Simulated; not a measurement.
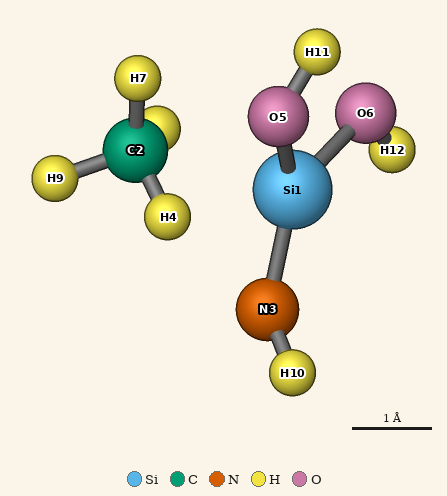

The input geometry (ball-and-stick view, seen at a tilt; atoms are numbered from 1 in the order of the input). Bond lengths as drawn: C–H 0.98 to 1.12 Å, H–N 0.99 Å, H–O 0.96 Å, N–Si 1.57 Å and O–Si 1.64 to 1.66 Å.

## Geometry relaxation, with input and output: CH7NO2Si (part 1 of 2)

System: CH7NO2Si.
Method: RKS PBE0-D4/def2-TZVP.

The geometry is a transition state displaced along its imaginary mode. The reaction was set up to form C2–H4 and to break Si1–C2 and N3–H4 (atoms counted from 1 in the order of the input); sticks are drawn by distance alone. Figures and captions count atoms from 1; the log counts them from 0 in places.

### The program's output
```
Functional definition: PBE0
  name "PBE0"
  cite "Adamo & Barone, J. Chem. Phys. 110, 6158 (1999) doi:10.1063/1.478522"
  cite "Perdew, Burke & Ernzerhof, Phys. Rev. Lett. 77, 3865 (1996) doi:10.1103/PhysRevLett.77.3865"
  parent pbe
  parameter a = 0.25
  parameter kappa = 0.804
  parameter beta = 0.06672455060314922
  exchange = (1 - a)*pbe_x(kappa = kappa, mu = beta*pi^2/3) + a*exact_x
  correlation = pbe_c(beta = beta)
1213 factors; their error is unknown
mean field evaluation 1: about -14588.4719 eV, gradient 9.9e1 eV
mean field evaluation 2: about -14564.0939 eV, gradient 1.4e2 eV
mean field evaluation 4: about -14605.8826 eV, gradient 9.8e0 eV
mean field evaluation 8: about -14606.0399 eV, gradient 1.7e-1 eV
mean field evaluation 16: about -14606.0787 eV, gradient 2.2e-4 eV
mean field -14606.07874935 eV, -536.7634936830 hartree, gradient 2.1e-5 eV, S^2 0.000000; 0 other end points of the search recorded, 0 dependent functions left out
the calculation of the forces begins
reference -14606.07877952 eV, -536.7634947916 hartree; 25, 25 occupied and 178, 178 virtual orbitals, 1213 factors
relax step   1: F+E_penalty+E_count = -14606.28139102 eV  Δ(F+E_penalty+E_count) = +0.000e0 eV  max|allowed force component| = 4.616e0 eV/Å  Δτ_max = 0.0000 Å  (30 SCF iters, accepted)
these checks for a lower state are left out or cut short: starts, cluster_reference, orbital_swaps, neighbouring_geometries, increment
1213 factors; their error is unknown
mean field -14606.66632793 eV, -536.7850867975 hartree, gradient 2.3e-5 eV, S^2 0.000000; 0 other end points of the search recorded, 0 dependent functions left out
[... from here on the field's lines of each further geometry are left out, up to the last ...]
relax step   2: F+E_penalty+E_count = -14606.87645871 eV  Δ(F+E_penalty+E_count) = -5.951e-1 eV  max|allowed force component| = 1.311e0 eV/Å  Δτ_max = 0.1950 Å  (31 SCF iters, accepted)
relax step   3: F+E_penalty+E_count = -14607.07641913 eV  Δ(F+E_penalty+E_count) = -2.000e-1 eV  max|allowed force component| = 4.668e-1 eV/Å  Δτ_max = 0.1422 Å  (31 SCF iters, accepted)
relax step   4: F+E_penalty+E_count = -14607.23441260 eV  Δ(F+E_penalty+E_count) = -1.580e-1 eV  max|allowed force component| = 6.899e-1 eV/Å  Δτ_max = 0.1935 Å  (31 SCF iters, accepted)
relax step   5: F+E_penalty+E_count = -14607.33521046 eV  Δ(F+E_penalty+E_count) = -1.008e-1 eV  max|allowed force component| = 9.724e-1 eV/Å  Δτ_max = 0.1947 Å  (31 SCF iters, accepted)
relax step   6: F+E_penalty+E_count = -14607.37939184 eV  Δ(F+E_penalty+E_count) = -4.418e-2 eV  max|allowed force component| = 8.953e-1 eV/Å  Δτ_max = 0.1999 Å  (32 SCF iters, accepted)
relax step   7: F+E_penalty+E_count = -14607.41805992 eV  Δ(F+E_penalty+E_count) = -3.867e-2 eV  max|allowed force component| = 9.126e-1 eV/Å  Δτ_max = 0.0951 Å  (32 SCF iters, accepted)
relax step   8: F+E_penalty+E_count = -14607.42971493 eV  Δ(F+E_penalty+E_count) = -1.166e-2 eV  max|allowed force component| = 6.228e-1 eV/Å  Δτ_max = 0.2000 Å  (37 SCF iters, accepted)
relax step   9: F+E_penalty+E_count = -14607.45548072 eV  Δ(F+E_penalty+E_count) = -2.577e-2 eV  max|allowed force component| = 1.225e-1 eV/Å  Δτ_max = 0.1999 Å  (32 SCF iters, accepted)
relax step  10: F+E_penalty+E_count = -14607.45736406 eV  Δ(F+E_penalty+E_count) = -1.883e-3 eV  max|allowed force component| = 1.026e-1 eV/Å  Δτ_max = 0.1082 Å  (31 SCF iters, accepted)
relax step  11: F+E_penalty+E_count = -14607.43887181 eV  Δ(F+E_penalty+E_count) = +1.849e-2 eV  max|allowed force component| = 4.996e-1 eV/Å  Δτ_max = 0.1969 Å  (31 SCF iters, rejected (line search))
relax step  12: F+E_penalty+E_count = -14607.45735151 eV  Δ(F+E_penalty+E_count) = +1.256e-5 eV  max|allowed force component| = 9.206e-2 eV/Å  Δτ_max = 0.0110 Å  (33 SCF iters, rejected (line search))
relax step  13: F+E_penalty+E_count = -14607.45841723 eV  Δ(F+E_penalty+E_count) = -1.053e-3 eV  max|allowed force component| = 3.519e-2 eV/Å  Δτ_max = 0.0053 Å  (34 SCF iters, accepted)
relax step  14: F+E_penalty+E_count = -14607.45908573 eV  Δ(F+E_penalty+E_count) = -6.685e-4 eV  max|allowed force component| = 5.822e-3 eV/Å  Δτ_max = 0.0358 Å  (32 SCF iters, accepted)
relax step  15: F+E_penalty+E_count = -14607.45925142 eV  Δ(F+E_penalty+E_count) = -1.657e-4 eV  max|allowed force component| = 5.823e-2 eV/Å  Δτ_max = 0.0782 Å  (31 SCF iters, accepted)
relax step  16: F+E_penalty+E_count = -14607.45984815 eV  Δ(F+E_penalty+E_count) = -5.967e-4 eV  max|allowed force component| = 2.779e-2 eV/Å  Δτ_max = 0.0302 Å  (32 SCF iters, accepted)
relax step  17: F+E_penalty+E_count = -14607.46023664 eV  Δ(F+E_penalty+E_count) = -3.885e-4 eV  max|allowed force component| = 1.507e-2 eV/Å  Δτ_max = 0.0454 Å  (32 SCF iters, accepted)
relax step  18: F+E_penalty+E_count = -14607.46011242 eV  Δ(F+E_penalty+E_count) = +1.242e-4 eV  max|allowed force component| = 9.633e-2 eV/Å  Δτ_max = 0.0902 Å  (31 SCF iters, rejected (line search))
relax step  19: F+E_penalty+E_count = -14607.46057104 eV  Δ(F+E_penalty+E_count) = -3.344e-4 eV  max|allowed force component| = 1.064e-2 eV/Å  Δτ_max = 0.0440 Å  (31 SCF iters, accepted)
relax step  20: F+E_penalty+E_count = -14607.46045036 eV  Δ(F+E_penalty+E_count) = +1.207e-4 eV  max|allowed force component| = 9.554e-2 eV/Å  Δτ_max = 0.0985 Å  (31 SCF iters, rejected (line search))
relax step  21: F+E_penalty+E_count = -14607.46088805 eV  Δ(F+E_penalty+E_count) = -3.170e-4 eV  max|allowed force component| = 7.624e-3 eV/Å  Δτ_max = 0.0480 Å  (31 SCF iters, accepted)
relax step  22: F+E_penalty+E_count = -14607.46100388 eV  Δ(F+E_penalty+E_count) = -1.158e-4 eV  max|allowed force component| = 6.391e-2 eV/Å  Δτ_max = 0.0482 Å  (31 SCF iters, accepted)
relax step  23: F+E_penalty+E_count = -14607.46129468 eV  Δ(F+E_penalty+E_count) = -2.908e-4 eV  max|allowed force component| = 6.371e-2 eV/Å  Δτ_max = 0.0487 Å  (31 SCF iters, accepted)
relax step  24: F+E_penalty+E_count = -14607.46163627 eV  Δ(F+E_penalty+E_count) = -3.416e-4 eV  max|allowed force component| = 3.560e-2 eV/Å  Δτ_max = 0.0229 Å  (32 SCF iters, accepted)
relax step  25: F+E_penalty+E_count = -14607.46206202 eV  Δ(F+E_penalty+E_count) = -4.258e-4 eV  max|allowed force component| = 3.059e-2 eV/Å  Δτ_max = 0.0599 Å  (31 SCF iters, accepted)
relax step  26: F+E_penalty+E_count = -14607.46163271 eV  Δ(F+E_penalty+E_count) = +4.293e-4 eV  max|allowed force component| = 1.207e-1 eV/Å  Δτ_max = 0.1041 Å  (31 SCF iters, rejected (line search))
relax step  27: F+E_penalty+E_count = -14607.46071932 eV  Δ(F+E_penalty+E_count) = +1.343e-3 eV  max|allowed force component| = 2.026e-1 eV/Å  Δτ_max = 0.0114 Å  (33 SCF iters, rejected (line search))
relax step  28: F+E_penalty+E_count = -14607.46214000 eV  Δ(F+E_penalty+E_count) = -7.797e-5 eV  max|allowed force component| = 1.979e-2 eV/Å  Δτ_max = 0.0055 Å  (34 SCF iters, accepted)
relax step  29: F+E_penalty+E_count = -14607.46243883 eV  Δ(F+E_penalty+E_count) = -2.988e-4 eV  max|allowed force component| = 1.456e-2 eV/Å  Δτ_max = 0.0429 Å  (31 SCF iters, accepted)
relax step  30: F+E_penalty+E_count = -14607.45899667 eV  Δ(F+E_penalty+E_count) = +3.442e-3 eV  max|allowed force component| = 2.327e-1 eV/Å  Δτ_max = 0.1389 Å  (31 SCF iters, rejected (line search))
relax step  31: F+E_penalty+E_count = -14607.46262312 eV  Δ(F+E_penalty+E_count) = -1.843e-4 eV  max|allowed force component| = 1.674e-2 eV/Å  Δτ_max = 0.0299 Å  (32 SCF iters, accepted)
relax step  32: F+E_penalty+E_count = -14607.46273022 eV  Δ(F+E_penalty+E_count) = -1.071e-4 eV  max|allowed force component| = 6.222e-2 eV/Å  Δτ_max = 0.0730 Å  (31 SCF iters, accepted)
relax step  33: F+E_penalty+E_count = -14607.46309524 eV  Δ(F+E_penalty+E_count) = -3.650e-4 eV  max|allowed force component| = 2.195e-2 eV/Å  Δτ_max = 0.0191 Å  (33 SCF iters, accepted)
relax step  34: F+E_penalty+E_count = -14607.46325637 eV  Δ(F+E_penalty+E_count) = -1.611e-4 eV  max|allowed force component| = 9.665e-3 eV/Å  Δτ_max = 0.0300 Å  (32 SCF iters, accepted)
relax step  35: F+E_penalty+E_count = -14607.46330978 eV  Δ(F+E_penalty+E_count) = -5.341e-5 eV  max|allowed force component| = 4.412e-2 eV/Å  Δτ_max = 0.0611 Å  (31 SCF iters, accepted)
relax step  36: F+E_penalty+E_count = -14607.46341145 eV  Δ(F+E_penalty+E_count) = -1.017e-4 eV  max|allowed force component| = 1.080e-2 eV/Å  Δτ_max = 0.0080 Å  (33 SCF iters, accepted)
relax step  37: F+E_penalty+E_count = -14607.46318245 eV  Δ(F+E_penalty+E_count) = +2.290e-4 eV  max|allowed force component| = 8.377e-2 eV/Å  Δτ_max = 0.0063 Å  (34 SCF iters, rejected (line search))
relax step  38: F+E_penalty+E_count = -14607.46343211 eV  Δ(F+E_penalty+E_count) = -2.066e-5 eV  max|allowed force component| = 6.117e-3 eV/Å  Δτ_max = 0.0031 Å  (34 SCF iters, accepted)
relax step  39: F+E_penalty+E_count = -14607.46345724 eV  Δ(F+E_penalty+E_count) = -2.513e-5 eV  max|allowed force component| = 4.187e-3 eV/Å  Δτ_max = 0.0155 Å  (32 SCF iters, accepted)
relax step  40: F+E_penalty+E_count = -14607.46346706 eV  Δ(F+E_penalty+E_count) = -9.812e-6 eV  max|allowed force component| = 1.015e-2 eV/Å  Δτ_max = 0.0279 Å  (32 SCF iters, accepted)
the calculation of the forces begins
reference -14607.27684661 eV, -536.8075229450 hartree; 25, 25 occupied and 178, 178 virtual orbitals, 1213 factors
relax step  41: F+E_penalty+E_count = -14607.46347353 eV  Δ(F+E_penalty+E_count) = -6.476e-6 eV  max|allowed force component| = 2.158e-3 eV/Å  Δτ_max = 0.0058 Å  (33 SCF iters, accepted)
1213 factors; their error is unknown
mean field evaluation 320: about -14607.2768 eV, gradient 8.2e-3 eV
```

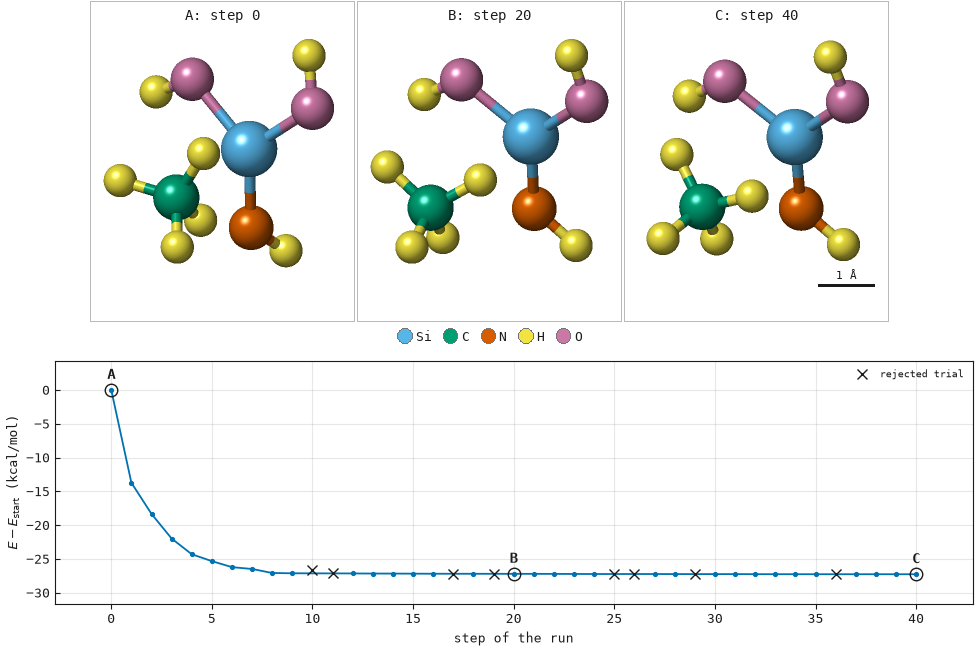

Frames of the relaxation (ball-and-stick view, seen at a tilt) above the curves, on which the letters mark them (the first geometry is step 0 here and step 1 in the log).

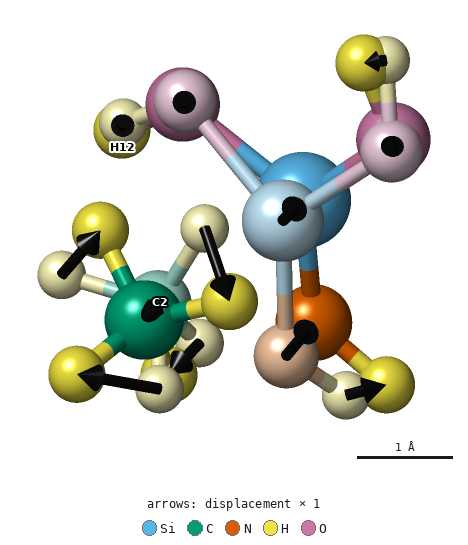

Start (faint) and end (solid) with the displacements as black arrows, at true length (ball-and-stick view, seen at a tilt). The two geometries are laid on each other by the best rigid fit. Over 40 geometry steps the energy falls by 27.3 kcal/mol. Largest force component: 4.6 eV/Å at the start, 0.0022 eV/Å at the end. The line search rejected the trial steps at points 10, 11, 17, 19, 25, 26, 29, 36 (counted from 0) and went back. H9 moves most after the best rigid fit: 0.99 Å. Largest moves by element: H 0.99 Å, N 0.86 Å, Si 0.58 Å, C 0.51 Å, O 0.31 Å. Distances before and after: C2–H4 0.978 → 1.092 Å, Si1–O6 1.661 → 1.623 Å, C2–H7 1.120 → 1.090 Å, Si1–O5 1.641 → 1.619 Å. Among the angles that change: H4–C2–H9 95.3° → 109.0°, H4–C2–H7 122.5° → 109.6°, Si1–N3–H10 132.1° → 124.4°. (Atoms are counted from 1 in the order of the input.)

```
mean field -14607.27681441 eV, -536.8075217618 hartree, gradient 1.8e-5 eV, S^2 0.000000; 1 other end points of the search recorded, 0 dependent functions left out
the calculation of the forces begins
reference -14607.27684661 eV, -536.8075229450 hartree; 25, 25 occupied and 178, 178 virtual orbitals, 1213 factors
Total energy: -14607.46350573 eV, -536.8143825412 hartree
Atom 0 at    -0.961489     1.024977     0.158589 Å, force     0.000201     0.001501    -0.000066 eV/Å
Atom 1 at     1.426301    -1.320234    -0.309911 Å, force     0.001945    -0.000537     0.000629 eV/Å
Atom 2 at    -1.221404     1.468662    -1.331920 Å, force     0.000215    -0.000525     0.000163 eV/Å
Atom 3 at     0.938687    -0.774122    -1.119806 Å, force     0.000590    -0.000387     0.000302 eV/Å
Atom 4 at     0.048839     1.553796     1.307524 Å, force    -0.000272    -0.000487     0.000249 eV/Å
Atom 5 at    -1.824158    -0.174758     0.830882 Å, force    -0.000091    -0.000807     0.000694 eV/Å
Atom 6 at     2.106517    -0.654704     0.221117 Å, force    -0.001685    -0.001557    -0.001127 eV/Å
Atom 7 at     0.677282    -1.710189     0.380418 Å, force     0.000806     0.000299    -0.000581 eV/Å
Atom 8 at     1.988607    -2.152618    -0.732579 Å, force    -0.001674     0.002158     0.000791 eV/Å
Atom 9 at    -0.727140     2.212577    -1.798016 Å, force    -0.000333    -0.000126    -0.000292 eV/Å
Atom 10 at     0.022492     1.094786     2.151134 Å, force     0.000125     0.000024    -0.000231 eV/Å
Atom 11 at    -2.474433    -0.568275     0.242567 Å, force     0.000173     0.000445    -0.000532 eV/Å
Dipole moment:     0.054749    -0.246544     0.450341 e Å
```

### Trajectory as extended XYZ (Å, eV, eV/Å), 18 of the 41 frames kept, from step=1 to step=41
```
12
Properties=species:S:1:pos:R:3:forces:R:3 step=1 energy=-14606.28139
Si   -0.4987    0.6826    0.1031   -0.7283   0.5117   1.5334
C     0.9958   -1.0465   -0.2919    3.2474  -4.6156   4.4477
N    -0.5075    0.9854   -1.4359   -0.3010   0.0343  -0.3281
H     0.5976   -0.3747   -0.8801   -2.2505   3.7924  -3.3590
O     0.3160    1.4588    1.2970   -0.0866  -0.0564  -0.3930
O    -1.5714   -0.2465    0.9661    0.3943   0.1845  -0.6655
H     1.3543   -0.8040    0.7416   -0.4600   0.0225  -0.9463
H     0.3964   -1.9498   -0.2648    0.0963  -0.1489  -0.0626
H     1.8980   -1.1763   -0.8852    0.2729  -0.3660   0.0236
H    -0.7380    1.7972   -1.9492   -0.2480   0.6586  -0.3517
H     0.0006    1.3271    2.1935   -0.0484  -0.0950  -0.0190
H    -2.2429   -0.6534    0.4058    0.1119   0.0778   0.1205
12
Properties=species:S:1:pos:R:3:forces:R:3 step=3 energy=-14607.07642
Si   -0.5925    0.8088    0.0760   -0.2955   0.4668   0.2910
C     1.0965   -1.1836   -0.2424    0.3811  -0.0290  -0.4076
N    -0.6870    1.1821   -1.4541   -0.3351  -0.0618   0.2600
H     0.6146   -0.4735   -0.9624    0.1492  -0.3305   0.3530
O     0.3113    1.4970    1.2477   -0.1578  -0.0446  -0.0568
O    -1.5441   -0.2464    0.9043    0.2835   0.1996  -0.3958
H     1.3051   -0.7854    0.7539   -0.0757   0.0043  -0.1876
H     0.5167   -2.1000   -0.1717   -0.0381   0.0120  -0.0057
H     2.0564   -1.3787   -0.7379   -0.1283  -0.0317   0.1863
H    -0.9142    2.0432   -1.9242    0.2016  -0.1365   0.1119
H     0.0695    1.2721    2.1527    0.0411  -0.0235  -0.1537
H    -2.2320   -0.6358    0.3581   -0.0261  -0.0249   0.0050
12
Properties=species:S:1:pos:R:3:forces:R:3 step=6 energy=-14607.37939
Si   -0.9073    1.1265    0.1820    0.3134   0.0948   0.2501
C     1.3664   -1.4860   -0.3597   -0.1793   0.3363  -0.2248
N    -1.0268    1.3897   -1.3592   -0.3073   0.7862  -0.5826
H     0.8892   -0.8348   -1.1135    0.1731  -0.2387   0.2803
O     0.0551    1.7977    1.3060   -0.1888  -0.1464   0.2555
O    -1.6901   -0.0697    0.9585   -0.0158  -0.0130  -0.2489
H     1.4469   -0.9522    0.5927    0.0281  -0.0769  -0.1145
H     0.7614   -2.3820   -0.2223    0.0369  -0.0062   0.0009
H     2.3642   -1.7559   -0.7112   -0.0721   0.0025   0.0631
H    -0.8963    2.2625   -1.8847    0.0967  -0.8953   0.5437
H    -0.0426    1.4510    2.2038    0.0477   0.1209  -0.2928
H    -2.3199   -0.5470    0.4075    0.0672   0.0356   0.0701
12
Properties=species:S:1:pos:R:3:forces:R:3 step=8 energy=-14607.42972
Si   -0.9073    1.1471    0.1834   -0.6228  -0.3930  -0.1461
C     1.3399   -1.4530   -0.3406   -0.0123   0.0005   0.0185
N    -1.2522    1.4538   -1.3321    0.2157   0.0385   0.1969
H     0.8915   -0.8248   -1.1119   -0.0049   0.0023  -0.0071
O     0.0404    1.8095    1.3037    0.2378   0.1229   0.1924
O    -1.7142   -0.0590    0.9273    0.1386  -0.1307  -0.2309
H     1.4489   -0.8889    0.5874    0.0165  -0.0123  -0.0202
H     0.7041   -2.3200   -0.1615    0.0135   0.0089  -0.0026
H     2.3239   -1.7828   -0.6747   -0.0203   0.0124   0.0120
H    -0.7724    2.1808   -1.8361    0.0366   0.1037  -0.1639
H     0.0796    1.3632    2.1555   -0.0238   0.0557  -0.0640
H    -2.1823   -0.6260    0.2996    0.0253   0.1910   0.2150
```

Time and hardware: the PBE0-D4/def2-TZVP run behind this (12 atoms in its input) took 78 s (wall time) on 8 threads of Intel Xeon Platinum 8259CL. Launch command: `dft run in.yaml --threads 8 --pin off --events-out ev --progress --plain --max-ram 19148MiB`. The host was shared, so the time is rough. The program was a development build.
